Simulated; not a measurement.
# TaN (P6/mmm): mode 11 E2g against volume, fitted and tested on a withheld row

System: TaN (P6/mmm), 3 N and 3 Ta in the cell. From the study “TaN (P6/mmm): zone-centre modes under pressure”.

Method: DFT PBEsol, scalar-relativistic, plane waves, PAW; PAW set soft_1. Settings shared by all rows: cutoff 420 eV, 9×9×12 k-mesh. These are harmonic frequencies at zero temperature: anharmonic shifts, linewidths and thermal expansion are left out. Spin-orbit coupling is left out, which can matter for the heavy elements here. The PAW files were made for PBE; the program adapts parts of them to the functional of the run, but their partial waves stay those of PBE, an approximation that was not tested in this session. Only the zone centre was solved, so an instability at another wavevector cannot show here.

Each mode is tracked from rest by its pattern, and modes that stay within 0.3 cm⁻¹ of each other stand once; imaginary frequencies occur in the series; shape and atoms are relaxed in each cell where symmetry leaves them free; all runs use 9×9×12 k points and Methfessel-Paxton smearing of 0.2 eV.

Results; the value marked ? is withheld:

| volume (Å³/atom) | mode 11 E2g (cm⁻¹) |
| --- | --- |
| 10.214 | 269.09 |
| 10.441 | 261.16 |
| 10.668 | 253.75 |
| 10.895 | 246.70 |
| 11.122 | 239.89 |
| 11.235 | 236.55 |
| 11.349 | ? |
| 11.576 | 226.83 |
| 11.803 | 220.56 |
| 12.03 | 214.45 |

**Question.** What mode 11 E2g should the row at volume = 11.349 Å³/atom hold? Fit a suitable law to the other rows.

**Law.** A mode obeys ln ω = const − γ ln V where its Grüneisen parameter γ is constant; over this range γ drifts, so a cubic in u = ln(V/11.235) is fitted. In symbols, ln ω = c0 + c1 u + c2 u² + c3 u³, with mode 11 E2g in cm⁻¹.

**Fit.** Least squares on 9 rows gives c0 = 5.4662, c1 = -1.3787, c2 = -0.60893 and c3 = -3.3414.

```csv
volume (Å³/atom),ln ω,computed,fit,computed − fit
10.214,5.5950,269.09,269.055,0.035
10.441,5.5651,261.16,261.202,-0.042
10.668,5.5363,253.75,253.770,-0.020
10.895,5.5082,246.70,246.679,0.021
11.122,5.4802,239.89,239.865,0.025
11.235,5.4662,236.55,236.560,-0.010
11.576,5.4242,226.83,226.862,-0.032
11.803,5.3962,220.56,220.593,-0.033
12.03,5.3681,214.45,214.439,0.011
```

At u = 0 the slope gives γ = −c1 = 1.38, and γ changes by −2 c2 = 1.22 per unit of ln V.

**Prediction.** At volume = 11.349 Å³/atom, the fit gives ln ω = 5.4522, so the law predicts 233.274 cm⁻¹. The computed value is 233.27 cm⁻¹, within one unit of its last digit of the prediction. The row lies between fitted rows, so this is an interpolation.

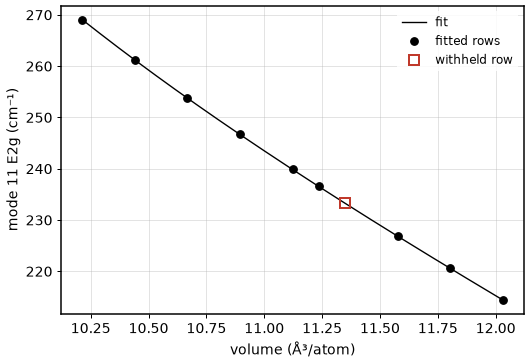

The rows, the fitted law and the withheld row.

Measured cost of this study's runs, whether or not they are used above (PBEsol, TaN, 6 atoms, k-mesh 9×9×12, cutoff 420 eV), all on 8 threads of Arm Neoverse N1, shared host:

| run | runs | wall time |
| --- | --- | --- |
| cell relaxation | 11 | 8.7 to 23 s each |
| DFPT phonons | 10 | 73 to 84 s each |

[Logs are printed without paths, hosts, clocks, repeated set-up lines and the standing remarks that a program may print on its own settings, such as how far it seeks lower states.]

[Hosts, paths, dates, database ids (printed as entryN), source tags and the programs' standing remarks are cut or masked in the printed files.]
